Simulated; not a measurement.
# Ac interstitial in AcCl₃: how the atoms around it move

An Ac interstitial in AcCl₃, a crystal with space group P6₃/m: charge state +2, in a supercell of 49 atoms whose total spin moment was set to 1 μB. The atoms were relaxed with PBEsol.

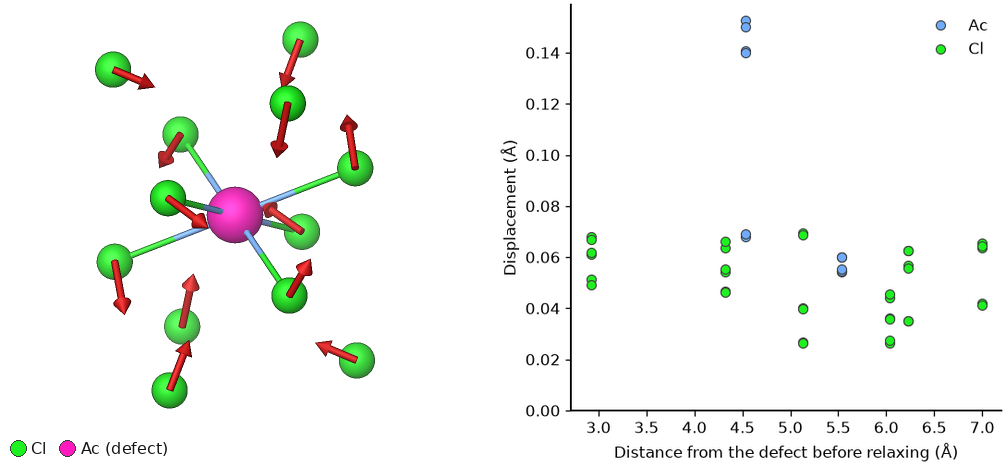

Left: the surroundings of the defect before relaxing, with arrows 22 times as long as the displacements. Right: how far each other atom moves.

The nearest neighbours of the Ac atom are six Cl. Their distance from it stays at 2.92 Å. Most of their motion is sideways. The largest displacement of another atom is 0.15 Å; beyond 4.5 Å, half the shortest distance between a defect and its periodic image, no atom moves by more than 0.16 Å.

Cost of the run (relaxation of atoms, PBEsol, spin-polarised, Ac13Cl36, 49 atoms, charge +2, k-mesh 1×1×1, cutoff 420 eV): 4.6 min of wall time on 4 threads of Arm Neoverse V2, shared host.
